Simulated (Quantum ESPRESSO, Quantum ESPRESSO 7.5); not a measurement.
# W(100), stepped through the number of layers

Aim: how the results for W(100) change with the number of layers.

Method: plane-wave DFT, PBE, GBRV ultrasoft pseudopotentials, in Quantum ESPRESSO 7.5.

**What experiment says.**

“Anisotropic work function of elemental crystals” (2019, arxiv:1902.07811) quotes from earlier work for W (clean (100) face, which reconstructs): work function (clean (100) face, which reconstructs) 4.65 eV.

## (1) The structure

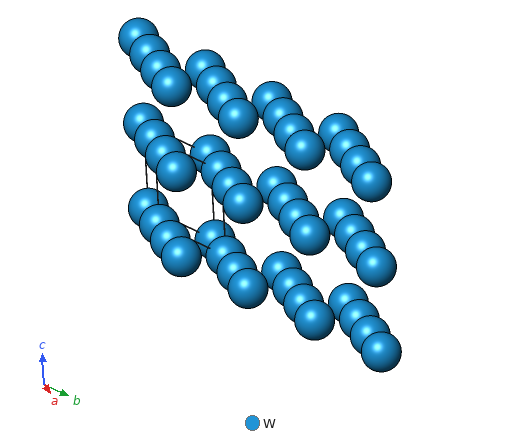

Start, viewed from the side, with the c axis up; tungsten blue. 3×3×2 cells are drawn. Some periodic images of atoms are drawn too.

Set-up: Symmetric 1×1 slabs with 16 Å of vacuum in the starting cell; the two outer layers of each face relax in a periodic cell and the inner ones are held; a run under open boundaries (ESM, bc1) then gives the work function. Cold smearing of 0.02 Ry, one mesh for all thicknesses. The slabs take the lattice constants of the bulk relaxed by the same program.

Members 6, 7, 8 and 10 took the same steps and show in the table alone.

## (2) Variable-cell relaxation of the reference

The bulk crystal is relaxed in cell and atoms; the members are built on its lattice constants.

The input, ref.vc.in:

```
&control
  prefix = 'ref.vc'
  outdir = './out'
  pseudo_dir = './pseudo'
  nstep = 40
  forc_conv_thr = 0.0003
  calculation = 'vc-relax'
/
&system
  ibrav = 0
  nat = 1
  ntyp = 1
  ecutwfc = 50
  ecutrho = 250
  occupations = 'smearing'
  smearing = 'mv'
  degauss = 0.02
/
&electrons
  conv_thr = 1e-09
  mixing_beta = 0.4
  electron_maxstep = 120
/
&ions
/
&cell
  press_conv_thr = 0.3
/
ATOMIC_SPECIES
  W   183.8400  w_pbe_v1.2.uspp.F.UPF
CELL_PARAMETERS angstrom
  -1.58000000000000 1.58000000000000 1.58000000000000
  1.58000000000000 -1.58000000000000 1.58000000000000
  1.58000000000000 1.58000000000000 -1.58000000000000
ATOMIC_POSITIONS crystal
  W   0.000000000000 0.000000000000 0.000000000000
K_POINTS automatic
  18 18 18 0 0 0
```

Command:

```
$ OMP_NUM_THREADS=1 mpirun -n 4 pw.x -nk 4 -in ref.vc.in > ref.vc.out
```

The log of the run:

```text
Program PWSCF v.7.5 starts
[citation notice left out]

     Parallel version (MPI & OpenMP), running on       4 processor cores
     Number of MPI processes:                 4
     Threads/MPI process:                     1

     MPI processes distributed on     1 nodes
[...]
Current dimensions of program PWSCF are:
     Max number of different atomic species (ntypx) = 10
     Max number of k-points (npk) =  40000
     Max angular momentum in pseudopotentials (lmaxx) =  4
     Message from routine setup:
     using ibrav=0 with symmetry is DISCOURAGED, use correct ibrav instead

     K-points division:     npool     =       4
     Subspace diagonalization in iterative solution of the eigenvalue problem:
     a serial algorithm will be used

     G-vector sticks info
     --------------------
     sticks:   dense  smooth     PW     G-vecs:    dense   smooth      PW
     Sum         487     399    159                 7011     5089    1253

     Using Slab Decomposition

     bravais-lattice index     =            0
     lattice parameter (alat)  =       5.1715  a.u.
     unit-cell volume          =     106.4701 (a.u.)^3
     number of atoms/cell      =            1
     number of atomic types    =            1
     number of electrons       =        14.00
     number of Kohn-Sham states=           11
     kinetic-energy cutoff     =      50.0000  Ry
     charge density cutoff     =     250.0000  Ry
     scf convergence threshold =      1.0E-09
     mixing beta               =       0.4000
     number of iterations used =            8  plain     mixing
     energy convergence thresh.=      1.0E-04
     force convergence thresh. =      3.0E-04
     press convergence thresh. =      3.0E-01
     Exchange-correlation= SLA  PW   PBE  PBE
                           (   1   4   3   4   0   0   0)
     nstep                     =           40

     celldm(1)=   5.171501  celldm(2)=   0.000000  celldm(3)=   0.000000
     celldm(4)=   0.000000  celldm(5)=   0.000000  celldm(6)=   0.000000

     crystal axes: (cart. coord. in units of alat)
               a(1) = (  -0.577350   0.577350   0.577350 )
               a(2) = (   0.577350  -0.577350   0.577350 )
               a(3) = (   0.577350   0.577350  -0.577350 )

     reciprocal axes: (cart. coord. in units 2 pi/alat)
               b(1) = ( -0.000000  0.866025  0.866025 )
               b(2) = (  0.866025 -0.000000  0.866025 )
               b(3) = (  0.866025  0.866025  0.000000 )

     PseudoPot. # 1 for W  read from file:
     ./pseudo/w_pbe_v1.2.uspp.F.UPF
     Pseudo is Ultrasoft + core correction, Zval = 14.0
     Generated by new atomic code, or converted to UPF format
     Using radial grid of  923 points,  8 beta functions with:
                l(1) =   0
                l(2) =   0
                l(3) =   0
                l(4) =   1
                l(5) =   1
                l(6) =   2
                l(7) =   2
                l(8) =   3
     Q(r) pseudized with  6 coefficients,  rinner =    1.350   1.350   1.350
                                                       1.350   1.350   1.350
                                                       1.350

     atomic species   valence    mass     pseudopotential
     W                14.00   183.84000     W ( 1.00)

     48 Sym. Ops., with inversion, found

   Cartesian axes

     site n.     atom                  positions (alat units)
         1        W      tau(   1) = (   0.0000000   0.0000000   0.0000000  )

     number of k points=   195  Marzari-Vanderbilt smearing, width (Ry)=  0.0200

     Number of k-points >= 100: set verbosity='high' to print them.

     Dense  grid:     7011 G-vectors     FFT dimensions: (  25,  25,  25)

     Smooth grid:     5089 G-vectors     FFT dimensions: (  24,  24,  24)

     Estimated max dynamical RAM per process >      26.53 MB

     Estimated total dynamical RAM >     100.97 MB

     Initial potential from superposition of free atoms

     starting charge      13.8997, renormalised to      14.0000

     negative rho (up, down):  5.992E-02 0.000E+00
     Starting wfcs are   13 randomized atomic wfcs

     total cpu time spent up to now is        1.3 secs

     per-process dynamical memory:    21.7 Mb

     Self-consistent Calculation

     iteration #  1     ecut=    50.00 Ry     beta= 0.40
     Davidson diagonalization with overlap
     ethr =  1.00E-02,  avg # of iterations =  2.9

     Threshold (ethr) on eigenvalues was too large:
     Diagonalizing with lowered threshold

     Davidson diagonalization with overlap
     ethr =  3.71E-04,  avg # of iterations =  1.3

     negative rho (up, down):  6.103E-02 0.000E+00

     total cpu time spent up to now is        2.9 secs

     total energy              =    -159.14020895 Ry
     estimated scf accuracy    <       0.05476561 Ry

     iteration #  2     ecut=    50.00 Ry     beta= 0.40
[...]
negative rho (up, down):  6.264E-02 0.000E+00

[...]
total energy              =    -159.14044690 Ry
     estimated scf accuracy    <       0.00829961 Ry

     iteration #  3     ecut=    50.00 Ry     beta= 0.40
[...]
negative rho (up, down):  6.388E-02 0.000E+00

[...]
total energy              =    -159.14176880 Ry
     estimated scf accuracy    <       0.00040181 Ry

     iteration #  4     ecut=    50.00 Ry     beta= 0.40
[...]
negative rho (up, down):  6.379E-02 0.000E+00

[...]
total energy              =    -159.14179289 Ry
     estimated scf accuracy    <       0.00002002 Ry

     iteration #  5     ecut=    50.00 Ry     beta= 0.40
[...]
negative rho (up, down):  6.373E-02 0.000E+00

[...]
total energy              =    -159.14179807 Ry
     estimated scf accuracy    <       0.00000023 Ry

     iteration #  6     ecut=    50.00 Ry     beta= 0.40
[...]
negative rho (up, down):  6.356E-02 0.000E+00

[...]
total energy              =    -159.14179816 Ry
     estimated scf accuracy    <       0.00000012 Ry

     iteration #  7     ecut=    50.00 Ry     beta= 0.40
[...]
negative rho (up, down):  6.357E-02 0.000E+00

[...]
total energy              =    -159.14179815 Ry
     estimated scf accuracy    <       0.00000007 Ry

     iteration #  8     ecut=    50.00 Ry     beta= 0.40
[...]
negative rho (up, down):  6.358E-02 0.000E+00

[...]
one-electron contribution =     -15.92230046 Ry
     hartree contribution      =      16.06766203 Ry
     xc contribution           =     -41.22057299 Ry
     ewald contribution        =    -118.06650443 Ry

     convergence has been achieved in   4 iterations

     negative rho (up, down):  6.417E-02 0.000E+00

     Forces acting on atoms (cartesian axes, Ry/au):

     atom    1 type  1   force =     0.00000000    0.00000000    0.00000000

     Total force =     0.000000     Total SCF correction =     0.000000

     Computing stress (Cartesian axis) and pressure

     negative rho (up, down):  6.417E-02 0.000E+00
          total   stress  (Ry/bohr**3)                   (kbar)     P=      -42.68
  -0.00029012   0.00000000   0.00000000          -42.68        0.00        0.00
   0.00000000  -0.00029012   0.00000000            0.00      -42.68        0.00
   0.00000000   0.00000000  -0.00029012            0.00        0.00      -42.68

     Energy error            =      3.0E-04 Ry
     Gradient error          =      0.0E+00 Ry/Bohr
     Cell gradient error     =      4.3E+01 kbar

     number of scf cycles    =   2
     number of bfgs steps    =   1

     enthalpy           old  =    -159.1417981507 Ry
     enthalpy           new  =    -159.1420936273 Ry

     CASE: enthalpy          _new < enthalpy          _old

     new trust radius        =       0.0094288146 bohr
     new conv_thr            =            1.0E-11 Ry

     new unit-cell volume =    108.77395 a.u.^3 (    16.11864 Ang^3 )
     density =     18.93916 g/cm^3

CELL_PARAMETERS (angstrom)
  -1.591314812   1.591314812   1.591314812
   1.591314812  -1.591314812   1.591314812
   1.591314812   1.591314812  -1.591314812

ATOMIC_POSITIONS (crystal)
W                0.0000000000        0.0000000000        0.0000000000

[...]
NEW-OLD atomic charge density approx. for the potential
     New effective cutoffs (rho, wfc):  244.48   49.29

     negative rho (up, down):  6.395E-02 0.000E+00

     total cpu time spent up to now is       14.7 secs

     per-process dynamical memory:    34.1 Mb

     Self-consistent Calculation

     iteration #  1     ecut=    50.00 Ry     beta= 0.40
     Davidson diagonalization with overlap
     ethr =  1.00E-06,  avg # of iterations =  4.0

     Threshold (ethr) on eigenvalues was too large:
     Diagonalizing with lowered threshold

     Davidson diagonalization with overlap
     ethr =  5.27E-08,  avg # of iterations =  1.2

     negative rho (up, down):  6.396E-02 0.000E+00

     total cpu time spent up to now is       16.6 secs

     total energy              =    -159.14231727 Ry
     estimated scf accuracy    <       0.00000712 Ry

[...]
iteration #  6     ecut=    50.00 Ry     beta= 0.40
[...]
negative rho (up, down):  6.395E-02 0.000E+00

[...]
End of self-consistent calculation

     Number of k-points >= 100: set verbosity='high' to print the bands.

     the Fermi energy is    22.2692 ev

!    total energy              =    -159.14231762 Ry
     estimated scf accuracy    <          9.7E-13 Ry
     smearing contrib. (-TS)   =      -0.00035755 Ry
     internal energy E=F+TS    =    -159.14196007 Ry

     The total energy is F=E-TS. E is the sum of the following terms:
     one-electron contribution =     -15.18366987 Ry
     hartree contribution      =      15.88104193 Ry
     xc contribution           =     -41.24033435 Ry
     ewald contribution        =    -118.59899778 Ry

     convergence has been achieved in   6 iterations

     negative rho (up, down):  6.395E-02 0.000E+00

     Forces acting on atoms (cartesian axes, Ry/au):

     atom    1 type  1   force =     0.00000000    0.00000000    0.00000000

     Total force =     0.000000     Total SCF correction =     0.000000

     Computing stress (Cartesian axis) and pressure

     negative rho (up, down):  6.395E-02 0.000E+00
          total   stress  (Ry/bohr**3)                   (kbar)     P=       -1.40
  -0.00000948   0.00000000   0.00000000           -1.40        0.00        0.00
   0.00000000  -0.00000948   0.00000000            0.00       -1.40        0.00
   0.00000000   0.00000000  -0.00000948            0.00        0.00       -1.40

     Energy error            =      2.2E-04 Ry
     Gradient error          =      0.0E+00 Ry/Bohr
     Cell gradient error     =      1.4E+00 kbar

     number of scf cycles    =   3
     number of bfgs steps    =   2

     enthalpy           old  =    -159.1420936273 Ry
     enthalpy           new  =    -159.1423176195 Ry

     CASE: enthalpy          _new < enthalpy          _old

     new trust radius        =       0.0003150174 bohr
     new conv_thr            =            1.0E-11 Ry

     new unit-cell volume =    108.72468 a.u.^3 (    16.11133 Ang^3 )
     density =     18.94775 g/cm^3

CELL_PARAMETERS (angstrom)
  -1.591074488   1.591074488   1.591074488
   1.591074488  -1.591074488   1.591074488
   1.591074488   1.591074488  -1.591074488

ATOMIC_POSITIONS (crystal)
W                0.0000000000        0.0000000000        0.0000000000

[...]
NEW-OLD atomic charge density approx. for the potential
     New effective cutoffs (rho, wfc):  244.55   49.30

     negative rho (up, down):  6.395E-02 0.000E+00

     total cpu time spent up to now is       21.3 secs

     per-process dynamical memory:    34.1 Mb

[...]
!    total energy              =    -159.14231785 Ry
[...]
Total force =     0.000000     Total SCF correction =     0.000000
[...]
Self-consistent Calculation

     iteration #  1     ecut=    50.00 Ry     beta= 0.40
     Davidson diagonalization with overlap
     c_bands:  1 eigenvalues not converged
     ethr =  1.00E-06,  avg # of iterations =  9.7

     negative rho (up, down):  6.290E-02 0.000E+00

     total cpu time spent up to now is       28.6 secs

     total energy              =    -159.14011622 Ry
     estimated scf accuracy    <       0.05829324 Ry

[...]
iteration # 11     ecut=    50.00 Ry     beta= 0.40
[...]
negative rho (up, down):  6.628E-02 0.000E+00

[...]
End of self-consistent calculation

     Number of k-points >= 100: set verbosity='high' to print the bands.

     the Fermi energy is    22.2806 ev

!    total energy              =    -159.14242300 Ry
     estimated scf accuracy    <          5.1E-12 Ry
     smearing contrib. (-TS)   =      -0.00035692 Ry
     internal energy E=F+TS    =    -159.14206608 Ry

     The total energy is F=E-TS. E is the sum of the following terms:
     one-electron contribution =     -15.15918726 Ry
     hartree contribution      =      15.87502844 Ry
     xc contribution           =     -41.24099565 Ry
     ewald contribution        =    -118.61691162 Ry

     convergence has been achieved in  11 iterations

     negative rho (up, down):  6.628E-02 0.000E+00

     Forces acting on atoms (cartesian axes, Ry/au):

     atom    1 type  1   force =     0.00000000    0.00000000    0.00000000

     Total force =     0.000000     Total SCF correction =     0.000000

     Computing stress (Cartesian axis) and pressure

     negative rho (up, down):  6.628E-02 0.000E+00
          total   stress  (Ry/bohr**3)                   (kbar)     P=        1.41
   0.00000956  -0.00000000  -0.00000000            1.41       -0.00       -0.00
  -0.00000000   0.00000956  -0.00000000           -0.00        1.41       -0.00
  -0.00000000  -0.00000000   0.00000956           -0.00       -0.00        1.41

[...]
=------------------------------------------------------------------------------=
   JOB DONE.
=------------------------------------------------------------------------------=
```

It took 38 s on 4 MPI ranks of Arm Neoverse N1, shared host; peak memory 0.27 GiB; 2.5 min of CPU time.

Step by step:

```
step  energy less that of the first step (eV)  largest force (eV/Å)  volume (Å³)
   1                                   0.0000                0.0000        15.78
   2                                  -0.0040                0.0000        16.34
   3                                  -0.0071                0.0000        16.12
   4                                  -0.0071                0.0000        16.11
   5                                  -0.0085                0.0000        16.11
```

```
conventional cell, symmetrised  before  after  change
                         a (Å)   3.160  3.182  +0.7 %
                         b (Å)   3.160  3.182  +0.7 %
                         c (Å)   3.160  3.182  +0.7 %
              volume (Å³/atom)   15.78  16.11  +2.1 %
```

The relaxed structure:

```xyz
1
Lattice="-1.5911 1.5911 1.5911 1.5911 -1.5911 1.5911 1.5911 1.5911 -1.5911" Properties=species:S:1:pos:R:3 pbc="T T T"
W     0.0000    0.0000    0.0000
```

 The last row is no step: it is a fresh SCF in the final cell with a new plane-wave basis, -1 meV from the row before.

Numbers from this step:

```
free energy  : -2165.2430 eV
Fermi energy : 22.28 eV
```

(Part 1 of 7 ends here.)

[Logs are printed without paths, hosts, clocks, repeated set-up lines and the standing remarks that a program may print on its own settings, such as how far it seeks lower states.]

[Hosts, paths, dates, database ids (printed as entryN), source tags and the programs' standing remarks are cut or masked in the printed files.]

[Maps of the electrostatic potential energy from the unnamed code leave out the sawtooth potential of an applied field or a dipole correction, so their vacuum need not be flat; planar profiles and work functions include it.]
